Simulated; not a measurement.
# What a change does: single-point calculation on TiGeSb

System: TiGeSb (P4/nmm, 6 atoms in the cell).
Method of the first run: DFT r2SCAN, scalar-relativistic, plane waves, PAW, no spin polarisation.

The structure derives from an entry of the Crystallography Open Database. Text and figures count atoms from 1; the logs count them from 0 in places.

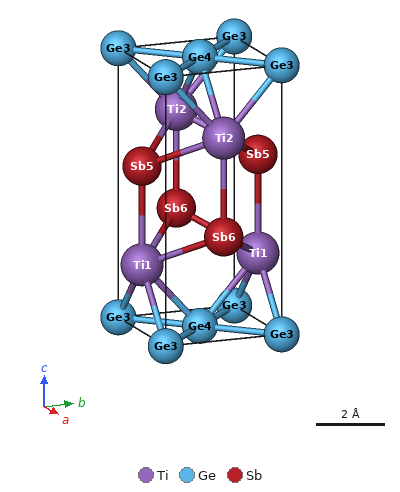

**Figure 1.** The structure (ball-and-stick view of the cell of the calculation, seen slightly off an axis; atoms are numbered from 1 in the order of the input). An atom can appear more than once, as a periodic image.

**The input, the first run**
```yaml
crystal:
  lattice:
    - [3.7022, 0.0, 0.0]
    - [0.0, 3.7022, 0.0]
    - [0.0, 0.0, 8.2137]
  atoms:
    - { symbol: Ti, position: [0.5, 0.0, 0.24875] }
    - { symbol: Ti, position: [0.0, 0.5, 0.75125] }
    - { symbol: Ge, position: [0.0, 0.0, 0.0] }
    - { symbol: Ge, position: [0.5, 0.5, 0.0] }
    - { symbol: Sb, position: [0.5, 0.0, 0.61556] }
    - { symbol: Sb, position: [0.0, 0.5, 0.38444] }
basis:
  ecutwfc: 500
kpoints:
  mp_grid: { grid: [6, 6, 2] }
hamiltonian:
  xc: r2scan
scf:
  occupations: { method: gaussian, width: 0.1 }
output:
  forces: true
  stress: true
  eigenvalues: true
```

Command:
```bash
dft run input.yaml --threads 1 --pin off --max-ram 2560MiB --backend cpu --events-out ev --progress --plain --runs-dir out
```

Hardware: 1 thread of Arm Neoverse V1, 24 GiB of memory available, shared host.

**Output, shortened to warnings, some set-up lines, iterations and results (the first run)**
```
Basis set: ecut = 500 eV, 2885 PW (Γ), exchange–correlation on 108×108×240 points (64 copies of the dense FFT grid, shifted against one another)
Symmetry: 16 space group operations
k-points: 20 of 72
Initial density: superposition of atomic densities (neutral atoms: chi_scale 0, normalization atom), corrected by the library's trained network
[...]
SCF iter   1: F=—  HF=-26615.416326 eV  |F-HF|=—  |Δ(HF+E_count)|=         —  Δρ=1.75e-2  dr2=5.34e-1  dr2_τ=2.99e-2  ethr=1.77e-3  ⟨swp⟩=6.3  Hψ=4139  notcnv=0  defer=6
SCF iter   2: F=—  HF=-26615.497145 eV  |F-HF|=—  |Δ(HF+E_count)|=   8.08e-2  Δρ=8.12e-3  dr2=8.41e-2  dr2_τ=1.58e-2  ethr=6.51e-4  ⟨swp⟩=2.8  Hψ=2138  notcnv=0  defer=46
SCF iter   3: F=—  HF=-26615.490846 eV  |F-HF|=—  |Δ(HF+E_count)|=   6.30e-3  Δρ=2.84e-3  dr2=7.16e-3  dr2_τ=3.29e-4  ethr=1.03e-4  ⟨swp⟩=2.0  Hψ=1227  notcnv=0  defer=46
SCF iter   4: F=—  HF=-26615.494339 eV  |F-HF|=—  |Δ(HF+E_count)|=   3.49e-3  Δρ=6.00e-4  dr2=8.08e-4  dr2_τ=2.77e-5  ethr=8.73e-6  ⟨swp⟩=2.0  Hψ=1261  notcnv=0  defer=46
SCF iter   5: F=—  HF=-26615.494251 eV  |F-HF|=—  |Δ(HF+E_count)|=   8.73e-5  Δρ=3.26e-4  dr2=2.80e-4  dr2_τ=2.50e-6  ethr=9.86e-7  ⟨swp⟩=2.0  Hψ=1412  notcnv=0  defer=46
SCF iter   6: F=—  HF=-26615.494275 eV  |F-HF|=—  |Δ(HF+E_count)|=   2.38e-5  Δρ=1.53e-4  dr2=8.10e-5  dr2_τ=1.37e-6  ethr=3.42e-7  ⟨swp⟩=2.0  Hψ=1181  notcnv=0  defer=46
SCF iter   7: F=—  HF=-26615.494274 eV  |F-HF|=—  |Δ(HF+E_count)|=   9.62e-7  Δρ=3.53e-5  dr2=3.58e-6  dr2_τ=6.16e-8  ethr=9.88e-8  ⟨swp⟩=2.0  Hψ=1232  notcnv=0  defer=46
SCF iter   8: F=—  HF=-26615.494275 eV  |F-HF|=—  |Δ(HF+E_count)|=   9.59e-7  Δρ=1.90e-5  dr2=7.70e-7  dr2_τ=1.41e-8  ethr=4.36e-9  ⟨swp⟩=2.0  Hψ=1213  notcnv=0  defer=46
SCF iter   9: F=-26615.494275 eV  HF=-26615.494275 eV  |F-HF|=5.93e-10  |Δ(HF+E_count)|=   1.77e-8  Δρ=2.04e-6  dr2=4.08e-9  dr2_τ=3.16e-10  ethr=1.22e-10  ⟨swp⟩=8.7  Hψ=4083 …
SCF 1 converged in 9 iterations: F = -26615.494275 eV  dr2 = 4.08e-9
SCF converged after 9 iterations
Free energy (F): -26615.494275 eV
Harris-Foulkes:  -26615.494275 eV  (|F-HF|=5.93e-10)
Internal energy: -26615.481988 eV  (E = F + TS)
E sigma→0 (E₀):  -26615.488131 eV
Entropy (-TS):   -0.012288 eV (-2.048 meV/atom)
Fermi energy:    13.392890 eV
--- Per-component energies (eV) ---
  E_band       = -757.133331
  E_kinetic    = 1186.703387
  E_local      = -8587.951764  (includes V_loc(G=0)·N_el)
  E_nonlocal   = 1584.422724
  E_hartree    = 3831.728147
  E_xc         = -582.945012
  E_vxc        = -613.058865  (∫ρ·V_xc dr)
  E_paw        = -15388.874908  (= ΣΔE_a)
  E_vpaw       = -2030.589284  (= ΣTr[D̂ρ^β])
  E_aug_tail   = 0.000224  (compensation charges beyond the density's cutoff)
  E_vtau       = 39.880994  (kinetic-family band-sum trace: ∫τ·v_τ [+ j·A + Jᵃ·Aᵃ] dr)
  E_ewald      = -8656.898414
  E_core_change = -1.666372  (= ΣΔE_core)
  E_smearing   = -0.012288  (= −TS)
  E_closure    = -0.000000  (closes the sum)
  Σ components = -26615.494275   (vs F -26615.494275, Δ=0.00e0)
--- Forces (eV/Å), atoms counted from 1 ---
  atom   1  Ti     0.00000000     0.00000000    -0.17294732
  atom   2  Ti    -0.00000000     0.00000000     0.17294732
  atom   3  Ge    -0.00000000     0.00000000    -0.00000000
  atom   4  Ge     0.00000000     0.00000000     0.00000000
  atom   5  Sb     0.00000000     0.00000000     0.01056566
  atom   6  Sb    -0.00000000     0.00000000    -0.01056566
  max |Σ_I F_I| component: 3.12e-17 eV/Å
--- Stress (GPa, compression-positive) ---
        0.222851       0.000000      -0.000000
        0.000000       0.222851       0.000000
       -0.000000       0.000000       0.523138
  P = ⅓ Tr σ = 0.3229 GPa (3.229 kbar)
```

The input of the second run differs as follows (lines with − go, lines with + come):
```diff
-  mp_grid: { grid: [6, 6, 2] }
+  mp_grid: { grid: [10, 10, 6] }
+  populations: true
```

Predict how the results change.

The free energy of the second run is 1.7 meV per atom lower, which measures how much it depends on this numerical setting. The largest force goes from 0.173 to 0.143 eV/Å. The number of SCF iterations is the same. The irreducible k-points go from 20 to 84. On the same kind of shared host the second run took about 4.3 times as long.

**Output, shortened to warnings, some set-up lines, iterations and results (the second run)**
```
Basis set: ecut = 500 eV, 2885 PW (Γ), exchange–correlation on 108×108×240 points (64 copies of the dense FFT grid, shifted against one another)
Symmetry: 16 space group operations
k-points: 84 of 600
Initial density: superposition of atomic densities (neutral atoms: chi_scale 0, normalization atom), corrected by the library's trained network
[...]
SCF iter   1: F=—  HF=-26615.424659 eV  |F-HF|=—  |Δ(HF+E_count)|=         —  Δρ=1.72e-2  dr2=5.07e-1  dr2_τ=2.91e-2  ethr=1.77e-3  ⟨swp⟩=6.3  Hψ=17375  notcnv=0  defer=23
SCF iter   2: F=—  HF=-26615.496488 eV  |F-HF|=—  |Δ(HF+E_count)|=   7.18e-2  Δρ=4.86e-3  dr2=2.00e-2  dr2_τ=9.60e-3  ethr=6.19e-4  ⟨swp⟩=2.7  Hψ=8708  notcnv=0  defer=191
SCF iter   3: F=—  HF=-26615.501847 eV  |F-HF|=—  |Δ(HF+E_count)|=   5.36e-3  Δρ=2.66e-3  dr2=8.01e-3  dr2_τ=3.49e-4  ethr=2.44e-5  ⟨swp⟩=2.2  Hψ=6888  notcnv=0  defer=191
SCF iter   4: F=—  HF=-26615.504675 eV  |F-HF|=—  |Δ(HF+E_count)|=   2.83e-3  Δρ=3.73e-4  dr2=5.55e-4  dr2_τ=6.89e-6  ethr=9.76e-6  ⟨swp⟩=2.0  Hψ=7278  notcnv=0  defer=191
SCF iter   5: F=—  HF=-26615.504724 eV  |F-HF|=—  |Δ(HF+E_count)|=   4.84e-5  Δρ=1.60e-4  dr2=1.22e-4  dr2_τ=1.17e-6  ethr=6.77e-7  ⟨swp⟩=2.0  Hψ=4924  notcnv=0  defer=191
SCF iter   6: F=—  HF=-26615.504725 eV  |F-HF|=—  |Δ(HF+E_count)|=   1.44e-6  Δρ=7.66e-5  dr2=1.19e-5  dr2_τ=2.06e-7  ethr=1.49e-7  ⟨swp⟩=2.0  Hψ=5939  notcnv=0  defer=191
SCF iter   7: F=—  HF=-26615.504724 eV  |F-HF|=—  |Δ(HF+E_count)|=   1.10e-6  Δρ=3.84e-5  dr2=2.40e-6  dr2_τ=6.11e-8  ethr=1.45e-8  ⟨swp⟩=2.0  Hψ=6071  notcnv=0  defer=191
SCF iter   8: F=—  HF=-26615.504724 eV  |F-HF|=—  |Δ(HF+E_count)|=   4.14e-7  Δρ=1.55e-5  dr2=4.86e-7  dr2_τ=8.53e-9  ethr=2.92e-9  ⟨swp⟩=2.0  Hψ=5939  notcnv=0  defer=191
SCF iter   9: F=-26615.504724 eV  HF=-26615.504724 eV  |F-HF|=1.80e-9  |Δ(HF+E_count)|=   6.57e-8  Δρ=2.50e-6  dr2=6.77e-9  dr2_τ=3.70e-10  ethr=1.22e-10  ⟨swp⟩=10.3  …
SCF 1 converged in 9 iterations: F = -26615.504724 eV  dr2 = 6.77e-9
SCF converged after 9 iterations
Free energy (F): -26615.504724 eV
Harris-Foulkes:  -26615.504724 eV  (|F-HF|=1.80e-9)
Internal energy: -26615.492222 eV  (E = F + TS)
E sigma→0 (E₀):  -26615.498473 eV
Entropy (-TS):   -0.012502 eV (-2.084 meV/atom)
Fermi energy:    13.369636 eV
--- Per-component energies (eV) ---
  E_band       = -757.421799
  E_kinetic    = 1186.648982
  E_local      = -8587.614921  (includes V_loc(G=0)·N_el)
  E_nonlocal   = 1584.381057
  E_hartree    = 3831.429910
  E_xc         = -582.931501
  E_vxc        = -613.044247  (∫ρ·V_xc dr)
  E_paw        = -15388.841187  (= ΣΔE_a)
  E_vpaw       = -2030.535802  (= ΣTr[D̂ρ^β])
  E_aug_tail   = 0.000224  (compensation charges beyond the density's cutoff)
  E_vtau       = 39.882128  (kinetic-family band-sum trace: ∫τ·v_τ [+ j·A + Jᵃ·Aᵃ] dr)
  E_ewald      = -8656.898414
  E_core_change = -1.666372  (= ΣΔE_core)
  E_smearing   = -0.012502  (= −TS)
  E_closure    = 0.000000  (closes the sum)
  Σ components = -26615.504724   (vs F -26615.504724, Δ=0.00e0)
--- Forces (eV/Å), atoms counted from 1 ---
  atom   1  Ti     0.00000000     0.00000000    -0.14297323
  atom   2  Ti    -0.00000000     0.00000000     0.14297323
  atom   3  Ge     0.00000000     0.00000000    -0.00000000
  atom   4  Ge    -0.00000000     0.00000000     0.00000000
  atom   5  Sb     0.00000000     0.00000000     0.02163064
  atom   6  Sb    -0.00000000     0.00000000    -0.02163064
  max |Σ_I F_I| component: 3.47e-18 eV/Å
--- Stress (GPa, compression-positive) ---
        0.095481       0.000000      -0.000000
        0.000000       0.095481      -0.000000
       -0.000000      -0.000000       0.558271
  P = ⅓ Tr σ = 0.2497 GPa (2.497 kbar)
--- Löwdin populations: 6 sites ---
  site symbol       q [e]
     0     Ti     11.5090
     1     Ti     11.5090
     2     Ge     14.2416
     3     Ge     14.2416
     4     Sb     15.0914
     5     Sb     15.0914
  spilling = 0.003853 (of n_electrons = 82.000000)
```

**The two runs side by side**

```tsv
quantity	the first run	the second run
outcome	converged	converged
free energy per atom (eV)	−4435.9157	−4435.9175
energy per atom, smearing taken to zero (eV)	−4435.9147	−4435.9164
gap on the mesh (eV)	0.00	0.00
pressure (GPa)	0.32	0.25
largest force (eV/Å)	0.173	0.143
SCF iterations	9	9
irreducible k-points	20	84
plane waves at Γ	2885	2885
wall time (shared host)	19 s	83 s
```
